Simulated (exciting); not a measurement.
# Core excitons at the Hf L₃ edge of Li2HfO3, part 2 of 2

Aim: the Hf L₃ absorption edge of Li2HfO3 with the electron–hole interaction treated explicitly, and what each term of the kernel does.

exciting sodium; X-ray absorption, core-level Bethe-Salpeter equation, exchange and statically screened direct term, Tamm-Dancoff, all-electron LAPW+lo LDA.

So far. Step 6 (Exchange alone): Maxima (height): 2.6 eV (0.83) and 6.5 eV (0.78). The spectrum is that of the independent-particle run within 1 %. Step 7 (Direct term alone): Maxima (height): -2.0 eV (1.00). The spectrum is that of the singlet run within 1 %.

**8. Local-field cutoff**

Changed against the first singlet run: cutoff of the screened term (bohr⁻¹) from 3 to 1.5 and cutoff of the exchange term (bohr⁻¹) from 2 to 1.5.

Contents of input.xml:

```
<input>
  <title>Li2HfO3</title>
  <structure speciespath="." autormt="false" epslat="1.0e-5">
    <crystal>
      <basevect>9.1096992202 -3.9615733188 0.0000000000</basevect>
      <basevect>9.1096992202 3.9615733188 0.0000000000</basevect>
      <basevect>-0.1307264437 0.0000000000 6.0607429459</basevect>
    </crystal>
    <species speciesfile="Hf.xml" rmt="2.228">
      <atom coord="0.0000000000 0.0000000000 0.0000000000"/>
    </species>
    <species speciesfile="O.xml" rmt="1.615">
      <atom coord="0.1402422900 0.1402422900 0.5093301100"/>
      <atom coord="0.5000000000 0.5000000000 0.0000000000"/>
      <atom coord="0.8597577100 0.8597577100 0.4906698900"/>
    </species>
    <species speciesfile="Li.xml" rmt="1.977">
      <atom coord="0.3433117200 0.3433117200 0.4928079300"/>
      <atom coord="0.6566882800 0.6566882800 0.5071920700"/>
    </species>
  </structure>
  <groundstate do="skip" xctype="LDA_PW" ngridk="4 4 4" rgkmax="7" gmaxvr="14" nempty="8" swidth="0.001" maxscl="100" epsengy="1e-5"/>
  <xs xstype="BSE" ngridk="3 3 4" ngridq="3 3 4" vkloff="0.097 0.273 0.493" rgkmax="7" nempty="33" gqmax="1.5" lmaxapwwf="5" lmaxemat="3" broad="0.08820" tevout="true">
    <energywindow intv="346.633 348.250" points="439"/>
    <screening screentype="full" nempty="54"/>
    <BSE xas="true" xasspecies="1" xasatom="1" xasedge="L3" bsetype="singlet" nstlxas="1 29"/>
    <qpointset>
      <qpoint>0 0 0</qpoint>
    </qpointset>
    <plan>
      <doonly task="xsgeneigvec"/>
      <doonly task="screen"/>
      <doonly task="scrcoulint"/>
      <doonly task="exccoulint"/>
    </plan>
  </xs>
</input>
```

Contents of input.xml for the last start (plan only):

```
  <plan>
    <doonly task="bse"/>
  </plan>
```

Run with:

```bash
OMP_NUM_THREADS=1 mpirun -n 4 exciting
OMP_NUM_THREADS=4 exciting
```

Numbers of over 12 decimals in the logs are rounded to 6 here.

Log:

```text
| EXCITING SODIUM started for task xsgeneigvec ( 301)                          =
One-shot GS runs for BSE calculations
One-shot GS runs for k+qmt/2 grids
Info(xsgeneigvec): Generating eigenvectors for Q-point      1
Info(xsgeneigvec): Generation of eigenvectors finished
| EXCITING SODIUM started for task screen ( 430)                               =
Info(screenlauncher): Calculating screening for unshifted q-grid.
Info(screenlauncher): Number of q points:      14
Info(screenlauncher): lowest (partially)  unoccupied state:     26
[...]
Info(setup_bse_block): Setting up RR part of hamiltonian
Info(setup_bse_block): Singlet spin state
Info(bse): Diagonalizing RR Hamiltonian (TDA)
Info(bse): Invoking Lapack routine ZHEEVR
      4176 eigen solutions found in the interval:
         i1=       1 i2=    4176
Info(bse): Writing excition energies and oscillator strengths to text file.
Info(makespectrum_dist): Making spectrum using formula for coupling with time reversed AR basis.
Info(makespectrum_dist): Using formalism for vanishing momentum transfer.
Info(writederived): Writing quantities derived from the macroscopic dielectric function.
Info(bselauncher): Spectrum finished for iqmt=  1
Info(bselauncher): All done for BSE type singlet
```

The job ended after 8.4 min (4 MPI ranks of Intel Xeon at 2.70GHz, shared host).

These settings are cheaper. The spectrum differs from the singlet run by 6 % r.m.s. The highest maximum lies at -2.4 eV (0.98), against -2.0 eV (1.00). The first bright state moves from -2.51 to -2.82 eV. The kernels miss the short-range part of the Coulomb interaction, its components above their cutoff.

| E (eV) | first run | this run |
| --- | --- | --- |
| -11.0 | 0.09 | 0.09 |
| -10.0 | 0.10 | 0.11 |
| -9.0 | 0.13 | 0.14 |
| -8.0 | 0.17 | 0.18 |
| -7.0 | 0.22 | 0.24 |
| -6.0 | 0.31 | 0.34 |
| -5.0 | 0.45 | 0.50 |
| -4.0 | 0.65 | 0.72 |
| -3.0 | 0.89 | 0.93 |
| -2.0 | 1.00 | 0.97 |
| -1.0 | 0.95 | 0.90 |
| 0.0 | 0.92 | 0.88 |
| 1.0 | 0.91 | 0.87 |
| 2.0 | 0.83 | 0.79 |
| 3.0 | 0.68 | 0.64 |
| 4.0 | 0.53 | 0.51 |
| 5.0 | 0.43 | 0.41 |
| 6.0 | 0.35 | 0.34 |
| 7.0 | 0.31 | 0.29 |
| 8.0 | 0.27 | 0.26 |
| 9.0 | 0.25 | 0.24 |
| 10.0 | 0.23 | 0.22 |
| 11.0 | 0.22 | 0.21 |
| 12.0 | 0.21 | 0.21 |
| 13.0 | 0.20 | 0.20 |
| 14.0 | 0.20 | 0.20 |
| 15.0 | 0.19 | 0.19 |
| 16.0 | 0.18 | 0.18 |
| 17.0 | 0.17 | 0.17 |
| 18.0 | 0.16 | 0.17 |
| 19.0 | 0.16 | 0.16 |
| 20.0 | 0.15 | 0.16 |
| 21.0 | 0.15 | 0.15 |

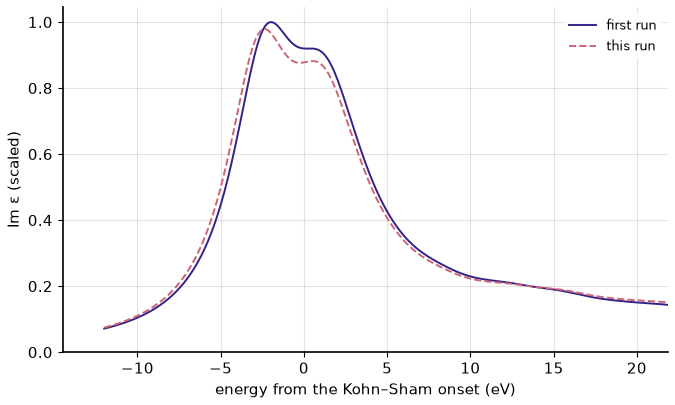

This run beside the first singlet run.

**9. From independent particles to the full kernel**

| level | curve passes 0.15 (eV) | highest maximum (eV) | its height |
| --- | --- | --- | --- |
| IP | -3.7 | 2.6 | 0.83 |
| RPA | -3.7 | 2.6 | 0.83 |
| direct only | -8.4 | -2.0 | 1.00 |
| singlet | -8.4 | -2.0 | 1.00 |

| E (eV) | IP | RPA | direct only | singlet |
| --- | --- | --- | --- | --- |
| -11.0 | 0.04 | 0.04 | 0.09 | 0.09 |
| -10.0 | 0.05 | 0.05 | 0.10 | 0.10 |
| -9.0 | 0.05 | 0.05 | 0.13 | 0.13 |
| -8.0 | 0.06 | 0.06 | 0.17 | 0.17 |
| -7.0 | 0.07 | 0.07 | 0.22 | 0.22 |
| -6.0 | 0.09 | 0.09 | 0.31 | 0.31 |
| -5.0 | 0.11 | 0.11 | 0.45 | 0.45 |
| -4.0 | 0.14 | 0.14 | 0.65 | 0.65 |
| -3.0 | 0.18 | 0.18 | 0.89 | 0.89 |
| -2.0 | 0.25 | 0.25 | 1.00 | 1.00 |
| -1.0 | 0.35 | 0.35 | 0.95 | 0.95 |
| 0.0 | 0.50 | 0.50 | 0.92 | 0.92 |
| 1.0 | 0.68 | 0.68 | 0.91 | 0.91 |
| 2.0 | 0.81 | 0.81 | 0.83 | 0.83 |
| 3.0 | 0.83 | 0.83 | 0.68 | 0.68 |
| 4.0 | 0.79 | 0.79 | 0.53 | 0.53 |
| 5.0 | 0.77 | 0.77 | 0.43 | 0.43 |
| 6.0 | 0.78 | 0.78 | 0.35 | 0.35 |
| 7.0 | 0.77 | 0.77 | 0.31 | 0.31 |
| 8.0 | 0.70 | 0.70 | 0.27 | 0.27 |
| 9.0 | 0.59 | 0.59 | 0.25 | 0.25 |
| 10.0 | 0.48 | 0.48 | 0.23 | 0.23 |
| 11.0 | 0.41 | 0.41 | 0.22 | 0.22 |
| 12.0 | 0.36 | 0.36 | 0.21 | 0.21 |
| 13.0 | 0.33 | 0.33 | 0.20 | 0.20 |
| 14.0 | 0.30 | 0.30 | 0.20 | 0.20 |
| 15.0 | 0.28 | 0.28 | 0.19 | 0.19 |
| 16.0 | 0.27 | 0.27 | 0.18 | 0.18 |
| 17.0 | 0.26 | 0.26 | 0.17 | 0.17 |
| 18.0 | 0.25 | 0.25 | 0.16 | 0.16 |
| 19.0 | 0.23 | 0.23 | 0.16 | 0.16 |
| 20.0 | 0.23 | 0.23 | 0.15 | 0.15 |
| 21.0 | 0.22 | 0.22 | 0.15 | 0.15 |

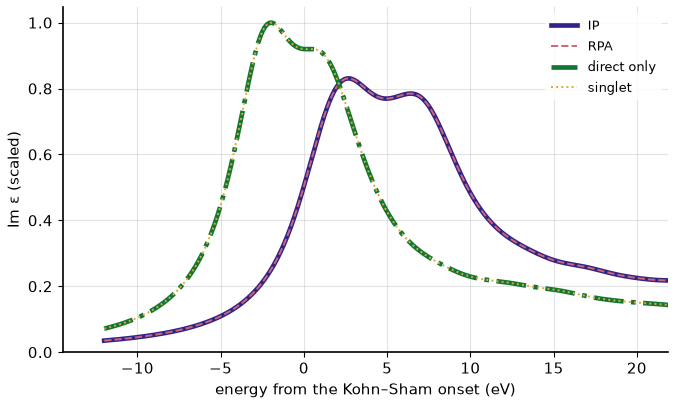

The spectrum at each level.

**10. Results**

- absorber and edge: Hf L₃, atom 1
- surroundings: 6 O at 2.10 Å (octahedral, site symmetry 2/m)
- first bright state: -2.51 eV from the Kohn–Sham onset, on this mesh
- highest maximum: -2.0 eV
- cost of the BSE run: 25 min on 4 MPI ranks of Intel Xeon at 2.70GHz, shared host; the last task ran on as many threads

Is a core exciton bound? Yes on this mesh: the first bright state (over 5 % of the brightest) lies at -2.51 eV from the Kohn–Sham onset and at -2.88 eV from the lowest bare transition of its own mesh. Exchange alone changes the independent-particle spectrum by 0.0 % r.m.s. Leaving exchange out of the full kernel changes the spectrum by 0.0 % r.m.s. With 36 k points the binding energies are rough, and fine structure above the first lines is partly noise of the mesh. Exchange and the short-range direct term aren't converged in the kernel cutoff. The zero comes from the unshifted 4×4×4 ground-state mesh; it is exact only where the band minimum lies on that mesh. The conduction states carry no spin here, so the exchange coupling to the spinor core hole is only partly held. This core level is treated alone, with no coupling to its spin–orbit partner. The Kohn–Sham onset, 9444 eV, is no photon energy (tabulated edge of the element: 9561 eV): the scale needs a rigid shift. No quasiparticle correction widens the gap or stretches the bands. Vibrations and energy-dependent lifetimes are left out. The structure is a Materials Project entry, computed there, and may be a hypothetical form.

[Banner, clock and machine lines of the logs are left out without a mark of their own.]

[Logs are printed without paths, hosts, clocks, repeated set-up lines and the standing remarks that a program may print on its own settings, such as how far it seeks lower states.]

[Hosts, paths, dates, database ids (printed as entryN), source tags and the programs' standing remarks are cut or masked in the printed files.]
